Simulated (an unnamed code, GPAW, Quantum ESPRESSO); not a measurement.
# Angle-resolved view of monolayer LiC12, part 7 of 8

Aim: the bands that angle-resolved photoemission would see on monolayer LiC12, and the vacuum level.

unnamed code, Quantum ESPRESSO 7.5 and GPAW 26.7.0; DFT, LDA, plane-wave PAW, default files, scalar-relativistic (the session's first sound run).

So far, work function, upper face (eV): step 3 (relaxing the atoms, LDA) 3.63; step 4 (bands by layer, LDA) 3.63; step 6 (Quantum ESPRESSO: planar potential) 3.64.

### Step 9. The same cell in GPAW

This step: DFT, LDA, PAW datasets of GPAW, plane waves, scalar-relativistic (GPAW 26.7.0).

GPAW, with its own PAW datasets and plane waves, is a further check on the main run's cell.

Input file run.py:

```python
import json
import numpy as np
from ase import Atoms
from ase.parallel import paropen
from gpaw import GPAW, PW, FermiDirac, Mixer, MixerDif, setup_paths

atoms = Atoms(['C', 'C', 'C', 'C', 'C', 'C', 'Li', 'C', 'C', 'C', 'C', 'C', 'C'],
              cell=[[4.251004, -0.0, -0.0], [-2.125502, 3.681478, -0.0], [-0.0, -0.0, 18.716847]],
              scaled_positions=[[1.0, 0.333347, 0.593712], [0.333347, -0.0, 0.593712], [0.666653, 0.666653, 0.593712], [1.0, 0.666653, 0.593712], [0.666653, -0.0, 0.593712], [0.333347, 0.333347, 0.593712], [-0.0, 0.0, 0.5], [1.0, 0.666653, 0.406288], [0.666653, 0.0, 0.406288], [0.333347, 0.333347, 0.406288], [1.0, 0.333347, 0.406288], [0.333347, 0.0, 0.406288], [0.666653, 0.666653, 0.406288]],
              pbc=(True, True, True))
params = dict(mode=PW(500),
              xc='LDA',
              kpts={'size': (12, 12, 1), 'gamma': True},
              occupations=FermiDirac(0.05),
              nbands=-11,
              maxiter=200,
              txt='gs.txt',
              mixer=Mixer(0.05, 8, 80))
atoms.calc = calc = GPAW(**params)
atoms.get_potential_energy()
ef = calc.get_fermi_level()
nk, ns = len(calc.get_ibz_k_points()), calc.get_number_of_spins()
out = dict(free=atoms.get_potential_energy(force_consistent=True), ef=ef, nel=calc.get_number_of_electrons(), cell=atoms.cell[:], frac=atoms.get_scaled_positions(wrap=False),
           eig=[[calc.get_eigenvalues(k, s) for k in range(nk)] for s in range(ns)], forces=atoms.get_forces(apply_constraint=False))
out['v'] = calc.get_electrostatic_potential().mean(axis=(0, 1))
out['site_potential'] = calc.get_atomic_electrostatic_potentials()
dos = calc.dos(shift_fermi_level=False)
e = ef + np.arange(-30, 12, 0.05)
out['e'], out['dos'] = e - ef, dos.raw_dos(e, width=0.15)
kpts = [[0.333333, 0.333333, 0.0], [0.3125, 0.3125, 0.0], [0.291667, 0.291667, 0.0], [0.270833, 0.270833, 0.0], ..., [0.354167, 0.291667, 0.0]]  # list cut here
bands = calc.fixed_density(kpts=kpts, symmetry='off', txt='bands.txt', convergence={'bands': -2})
out['band_e'] = [[bands.get_eigenvalues(k, s) for k in range(len(kpts))] for s in range(ns)]
bands.write('bands.gpw', mode='all')
with paropen('out.json', 'w') as f:
    json.dump(out, f, default=lambda a: a.tolist())
```

Run with:

```
OMP_NUM_THREADS=1 mpirun -n 4 gpaw python run.py > run.log
```

Numbers of over 12 decimals in the logs are rounded to 6 here.

Log:

```text
__  _  _
 | _ |_)|_||  |
 |__||  | ||/\| - 26.7.0

units:  Angstrom and eV
cores:  4
OpenMP: True

Versions:

Paths:

Git-hashes:

OMP_NUM_THREADS: 1

Environment variables:
  GPAW_CPUPY:          False
  GPAW_DEBUG:          False
  GPAW_MPI_BACKEND:    cgpaw
  GPAW_MPI_OPTIONS:    None
  GPAW_NO_C_EXTENSION: False
  GPAW_NO_GPU_MPI:     False
  GPAW_TRACE:          False
  GPAW_USE_GPUS:       False

Input parameters:
  mode=PW(ecut=500.0),
  kpts=MonkhorstPack(size=(12, 12, 1), gamma=True),
  maxiter=200,
  mixer=Pulay(name='pulay', nmaxold=8, beta=0.05, weight=80, sigma=0.015, g_ss=None),
  nbands=-11,
  occupations=Occupations(name='fermi-dirac', width=0.05, fixmagmom=False),
  xc=XC(name='LDA')

Diagonalizing LCAO Hamiltonian
Converting LCAO to pw mode

          C C   CC
           C  C

       Li
            C   C
          CC  C  C

Atoms  # Å, Bohr magnetons
|    | symbol |        x |        y |         z |    initial magnetic moments |
|----|--------|----------|----------|-----------|-----------------------------|
|  0 |      C | 3.542474 | 1.227210 | 11.112417 | ( 0.0000,  0.0000,  0.0000) |
|  1 |      C | 1.417059 | 0.000000 | 11.112417 | ( 0.0000,  0.0000,  0.0000) |
|  2 |      C | 1.416972 | 2.454268 | 11.112417 | ( 0.0000,  0.0000,  0.0000) |
|  3 |      C | 2.834032 | 2.454268 | 11.112417 | ( 0.0000,  0.0000,  0.0000) |
|  4 |      C | 2.833945 | 0.000000 | 11.112417 | ( 0.0000,  0.0000,  0.0000) |
|  5 |      C | 0.708530 | 1.227210 | 11.112417 | ( 0.0000,  0.0000,  0.0000) |
|  6 |     Li | 0.000000 | 0.000000 |  9.358424 | ( 0.0000,  0.0000,  0.0000) |
|  7 |      C | 2.834032 | 2.454268 |  7.604430 | ( 0.0000,  0.0000,  0.0000) |
|  8 |      C | 2.833945 | 0.000000 |  7.604430 | ( 0.0000,  0.0000,  0.0000) |
|  9 |      C | 0.708530 | 1.227210 |  7.604430 | ( 0.0000,  0.0000,  0.0000) |
| 10 |      C | 3.542474 | 1.227210 |  7.604430 | ( 0.0000,  0.0000,  0.0000) |
| 11 |      C | 1.417059 | 0.000000 |  7.604430 | ( 0.0000,  0.0000,  0.0000) |
| 12 |      C | 1.416972 | 2.454268 |  7.604430 | ( 0.0000,  0.0000,  0.0000) |

Unit cell  # Å
| periodic |         x |         y |         z |   lengths |     angles |
|----------|-----------|-----------|-----------|-----------|------------|
|      yes |  4.251004 | -0.000000 | -0.000000 |  4.251004 |  90.000000 |
|      yes | -2.125502 |  3.681478 | -0.000000 |  4.251004 |  90.000000 |
|      yes | -0.000000 | -0.000000 | 18.716847 | 18.716847 | 119.999996 |

Number of symmetries: 8
Symmetry operations  # r_c * U_cc + t_c -> r_c
|   | kind |            matrix            |
|---|------|------------------------------|
| 0 |  E   |  1, 0, 0,  0, 1, 0,  0, 0, 1 |
| 1 |  σ   |  1, 0, 0,  0, 1, 0,  0, 0,-1 |
| 2 |  σ   |  1, 0, 0, -1,-1, 0,  0, 0, 1 |
| 3 |  C2  |  1, 0, 0, -1,-1, 0,  0, 0,-1 |
| 4 |  σ   | -1, 0, 0,  1, 1, 0,  0, 0, 1 |
| 5 |  C2  | -1, 0, 0,  1, 1, 0,  0, 0,-1 |
| 6 |  C2  | -1, 0, 0,  0,-1, 0,  0, 0, 1 |
| 7 |  i   | -1, 0, 0,  0,-1, 0,  0, 0,-1 |

BZ-sampling:
  Number of BZ points: 144
  Number of IBZ points: 43

  Monkhorst-Pack size: [12, 12, 1]
  Monkhorst-Pack shift: [0.041667, 0.041667, 0.0]

K-points  # in reciprocal-cell coordinates
|     |                                coordinates |     weight |
|-----|--------------------------------------------|------------|
|   0 | ( -0.00000000,  -0.00000000,   0.00000000) | 0.00694444 |
|   1 | ( -0.00000000,   0.08333333,   0.00000000) | 0.01388889 |
|   2 | ( -0.00000000,   0.16666667,   0.00000000) | 0.01388889 |
|   3 | ( -0.00000000,   0.25000000,   0.00000000) | 0.01388889 |
|   4 | ( -0.00000000,   0.33333333,   0.00000000) | 0.01388889 |
|   5 | ( -0.00000000,   0.41666667,   0.00000000) | 0.01388889 |
|   6 | ( -0.00000000,   0.50000000,   0.00000000) | 0.00694444 |
|   7 | (  0.08333333,  -0.00000000,   0.00000000) | 0.02777778 |
|   8 | (  0.08333333,   0.08333333,   0.00000000) | 0.02777778 |
|   9 | (  0.08333333,   0.16666667,   0.00000000) | 0.02777778 |
| ... |                                            |            |
|  42 | (  0.50000000,   0.50000000,   0.00000000) | 0.01388889 |

Plane wave coefficients: 7482
Cutoff: 500.0 eV

Spin-components: 1 (collinear spins)
Bands:           35
Projectors:      63
Spin-degeneracy: 2
Datatype:        complex128

  Storage: CPU
  Wave functions: 179_227_440 bytes (44_806_860 per core)
  Projectors: 153_623_520 bytes (38_405_880 per core)

Parallelization:
  kpt:    4
  domain: 1
  band:   1

Density:
  Valence electrons: 49.0
  Components: 1
  Grid points: [24 24 98]
  Charge: 0.0  # |e|

Potential:
  Grid points: [24 24 98]

species:
  C:
    name:    Carbon
    Z:       6.0
    valence: 4
    core:    2
    charge:  0.0  # [|e|]
    file:    C.LDA.gz
    compensation charges:
      type: gauss
      rc: 0.20  # [Å]
      lmax: 2
    cutoffs:
      filter: 1.14  # [Å]
      core: 1.14  # [Å]
    projectors
    | kind |    occ | energy [eV] | rcut [Å] |
    |------|--------|-------------|----------|
    |   2s |  2.000 |     -13.639 |    0.635 |
    |   2p |  2.000 |      -5.414 |    0.635 |
    |    s |        |      13.573 |    0.635 |
    |    p |        |      21.797 |    0.635 |
    |    d |        |       0.000 |    0.635 |

    Using partial waves for C as LCAO basis

  Li:
    name:    Lithium
    Z:       3.0
    valence: 1
    core:    2
    charge:  0.0  # [|e|]
    file:    Li.LDA.gz
    compensation charges:
      type: gauss
      rc: 0.33  # [Å]
      lmax: 2
    cutoffs:
      filter: 1.91  # [Å]
      core: 2.55  # [Å]
    projectors
    | kind |    occ | energy [eV] | rcut [Å] |
    |------|--------|-------------|----------|
    |   2s |  1.000 |      -2.874 |    1.058 |
    |   2p |  0.000 |      -1.126 |    1.058 |
    |    s |        |      24.338 |    1.058 |

    Using partial waves for Li as LCAO basis

Reference energy: -12425.239249  # eV

eigensolver:
  PPCG
  Converge bands: occupied
  niter=2

density mixing:
  Pulay-Mixer
  Linear mixing parameters: 0.05
  Old densities: 8
  Fourier metric: weight=80, sigma=0.015

occupation numbers:
  Fermi-Dirac:
    width: 0.0500  # eV

poisson solver:
  ecut: 4000.0  # eV

xc functional:
  name: None

convergence criteria:
- Maximum [total energy] change in last 3 cyles: 0.0005 eV / valence electron
- Maximum integral of absolute [dens]ity change: 0.0001 electrons / valence electron
- Maximum integral of absolute [eigenst]ate change: 4e-08 eV^2 / valence electron
maximum number of iterations: 200

SCF iterations
|iter     |      energy | eigst |  dens |
|---------|-------------|-------|-------|
|iter:   1| -130.657972 | +0.50 |       |
|iter:   2| -129.763761 | -1.07 | -0.75 |
|iter:   3| -123.712523 | -0.65 | -0.78 |
|iter:   4| -123.633438 | -2.16 | -1.48 |
|iter:   5| -123.650302 | -2.66 | -1.50 |
|iter:   6| -123.658629 | -3.18 | -1.88 |
|iter:   7| -123.653211c| -3.25 | -1.96 |
|iter:   8| -123.653194c| -4.44 | -2.85 |
|iter:   9| -123.653368c| -4.84 | -2.89 |
|iter:  10| -123.653363c| -5.62 | -3.50 |
|iter:  11| -123.653366c| -6.20 | -3.69 |
|iter:  12| -123.653366c| -7.30 | -4.31c|
|iter:  13| -123.653366c| -7.58c| -4.35c|

Converged in 13 steps
Energy contributions relative to reference atoms: (reference = -12425.239249)

Energy contributions:
  Kinetic:         129.028834
  Coulomb:        -124.114195
  Zero:              0.114656
  External:          0.000000
  Xc:             -128.674631
  Entropy:          -0.016060
  Spinorbit:         0.000000
  ----------------------------
  Free energy:    -123.661396
  Extrapolated:   -123.653366

dipole moment: (-18.006598, -31.188348, 0.000069)  # |e|*Ang

Fermi level: 0.448
Eigenvalues  # (at kpt = [-0.000, -0.000, 0.000])
| band index |      eig [eV] | occ [0-2] |
|------------|---------------|-----------|
|          0 |       -20.167 |     2.000 |
|        ... |               |           |
|         20 |        -1.547 |     2.000 |
|         21 |        -1.547 |     2.000 |
|         22 |        -1.042 |     2.000 |
|         23 |        -1.042 |     2.000 |
|         24 |        -0.584 |     2.000 |
|         25 |        -0.584 |     2.000 |
|         26 |        -0.398 |     2.000 |
|         27 |        -0.398 |     2.000 |
|         28 |         2.723 |     0.000 |
|         29 |         3.531 |     0.000 |
|         30 |         4.119 |     0.000 |
|         31 |         5.387 |     0.000 |
|         32 |         7.706 |     0.000 |
|         33 |        10.678 |     0.000 |
|         34 |        10.911 |     0.000 |

No gap
No difference between direct/indirect transitions

Forces  # eV/Ang
|        x |        y |        z |
|----------|----------|----------|
| -0.00398 |  0.00690 |  0.06072 |  # C    0
|  0.00796 | -0.00000 |  0.06072 |  # C    1
| -0.00398 | -0.00690 |  0.06072 |  # C    2
|  0.00398 | -0.00690 |  0.06072 |  # C    3
| -0.00796 |  0.00000 |  0.06072 |  # C    4
|  0.00398 |  0.00690 |  0.06072 |  # C    5
| -0.00000 |  0.00000 |  0.00000 |  # Li   6
|  0.00398 | -0.00690 | -0.06072 |  # C    7
| -0.00796 |  0.00000 | -0.06072 |  # C    8
|  0.00398 |  0.00690 | -0.06072 |  # C    9
| -0.00398 |  0.00690 | -0.06072 |  # C   10
|  0.00796 | -0.00000 | -0.06072 |  # C   11
| -0.00398 | -0.00690 | -0.06072 |  # C   12

  Init:     3.404  # ╸
  Forces:   0.814  #

Max RSS: 437.090  # MiB
```

This step gave:

```
free energy               : -123.6614 eV
Fermi energy              : 0.4479 eV
work function, upper face : 3.629 eV
work function, lower face : 3.629 eV
DOS at the Fermi level    : 1.939 states/eV/cell
```

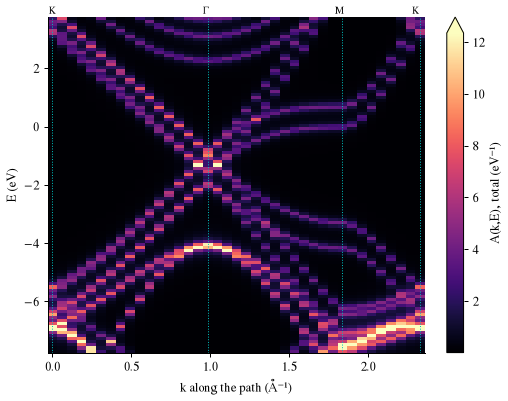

A(k,E), total over k along the path and E. Zero: Fermi level.

Peaks of A(k,E) at the labelled points: for each region the eleven nearest the zero at most, each over 6 % of that point's highest, and the highest may be left out; weight and spread sum the levels within three half widths or 0.3 eV, so near peaks share levels. Peaks of the spectral function, the first 40 of 61 rows:

| point | weight on | E (eV) | A (1/eV) | weight near the peak | rms spread of levels (eV) |
| --- | --- | --- | --- | --- | --- |
| K | total | -6.9 | 19.27 | 6 | 0.044 |
| K | total | -6.44 | 9.802 | 3 | 0.064 |
| K | total | -5.82 | 4.846 | 1 | 0 |
| K | total | -5.52 | 8.349 | 3 | 0.144 |
| K | total | 3.24 | 8.22 | 2 | 0 |
| K | total | 3.56 | 4.841 | 1 | 0 |
| K | top | -6.9 | 8.248 | 2.582 | 0.044 |
| K | top | -6.44 | 2.94 | 0.867 | 0.064 |
| K | top | -5.82 | 1.517 | 0.31 | 0 |
| K | top | -5.52 | 2.641 | 0.942 | 0.144 |
| K | top | 3.24 | 2.273 | 0.55 | 0 |
| K | top | 3.56 | 1.415 | 0.291 | 0 |
| K | middle | -6.94 | 0.185 | 0.044 | 0.039 |
| K | middle | -6.44 | 1.082 | 0.347 | 0.062 |
| K | middle | -5.82 | 0.217 | 0.043 | 0 |
| K | middle | -5.52 | 0.293 | 0.112 | 0.149 |
| K | middle | 3.24 | 0.923 | 0.23 | 0 |
| K | middle | 3.56 | 0.37 | 0.077 | 0 |
| Γ | total | -4.08 | 15.72 | 4 | 0.008 |
| Γ | total | -2 | 8.238 | 2 | 0 |
| Γ | total | -1.5 | 8.408 | 2 | 0 |
| Γ | total | -1.02 | 9.458 | 4 | 0.093 |
| Γ | total | -0.86 | 9.316 | 4 | 0.093 |
| Γ | total | 2.28 | 4.032 | 1 | 0 |
| Γ | total | 3.08 | 4.095 | 1 | 0 |
| Γ | top | -4.08 | 7.346 | 1.87 | 0.008 |
| Γ | top | -2 | 2.555 | 0.617 | 0 |
| Γ | top | -1.48 | 2.777 | 0.658 | 0 |
| Γ | top | -1.02 | 3.408 | 1.448 | 0.093 |
| Γ | top | -0.86 | 3.374 | 1.448 | 0.093 |
| Γ | top | 2.28 | 1.336 | 0.332 | 0 |
| Γ | top | 3.08 | 1.619 | 0.402 | 0 |
| Γ | middle | -2 | 0.865 | 0.214 | 0 |
| Γ | middle | -1.5 | 0.576 | 0.14 | 0 |
| Γ | middle | -1.02 | 0.181 | 0.067 | 0.093 |
| Γ | middle | -0.86 | 0.161 | 0.067 | 0.093 |
| Γ | middle | 2.28 | 0.837 | 0.211 | 0 |
| M | total | -7.5 | 17.21 | 6 | 0.085 |
| M | total | -7.12 | 6.878 | 2 | 0.046 |
| M | total | -6.44 | 4.652 | 2 | 0.117 |

From the Fermi level. Planar mean, electrostatic potential against z:

```csv
z (Å),"planar mean, electrostatic potential (eV)"
0,3.63
1,3.63
2,3.63
3,3.63
4,3.63
5,3.62
6,3.35
7,-5.70
8,-15.1
9,-0.0573
10,0.104
11,-33.4
12,0.0782
13,3.53
14,3.63
15,3.63
16,3.63
17,3.63
18,3.63
```

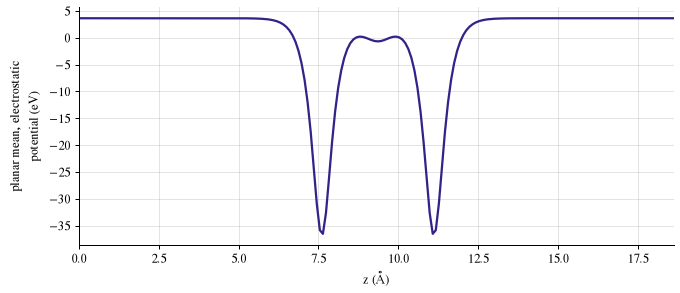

Planar mean, electrostatic potential against z.

The DOS has structure finer than the step of the table below, so its rows give means over 1 eV, whole bins alone (the curve runs from -21.9 to 6 eV). Peaks (eV: height): -9.5: 4.94, -8.5: 7.59, -7.5: 7.25, -7.0: 5.21, -6.3: 5.23, -5.5: 4.87, 5.1: 4.81.

DOS against E, zero at the Fermi level; means over each step:

```csv
E (eV),DOS (states/eV/cell)
-21,0.170
-20,1.81
-19,1.89
-18,1.84
-17,1.96
-16,2.15
-15,1.75
-14,1.99
-13,2.16
-12,1.98
-11,2.23
-10,2.23
-9,3.49
-8,5.24
-7,4.80
-6,3.93
-5,3.51
-4,2.85
-3,1.52
-2,0.493
-1,0.330
0,1.71
1,2.01
2,1.70
3,2.30
4,3.17
5,3.46
```

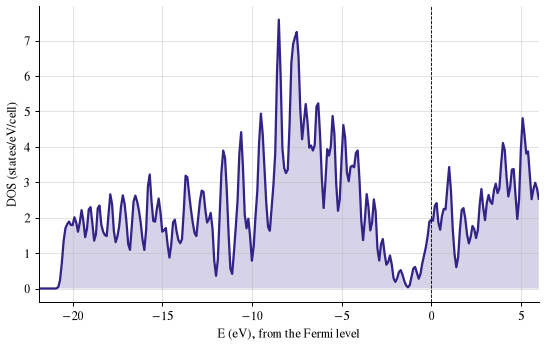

DOS, plotted against E.

Levels are drawn here with a half width of 0.08 eV, so heights of A(k,E) don't compare between steps with other widths.

(Part 7 of 8 ends here.)

[Logs are printed without paths, hosts, clocks, repeated set-up lines and the standing remarks that a program may print on its own settings, such as how far it seeks lower states.]

[Hosts, paths, dates, database ids (printed as entryN), source tags and the programs' standing remarks are cut or masked in the printed files.]

[Maps of the electrostatic potential energy from the unnamed code leave out the sawtooth potential of an applied field or a dipole correction, so their vacuum need not be flat; work functions include it.]
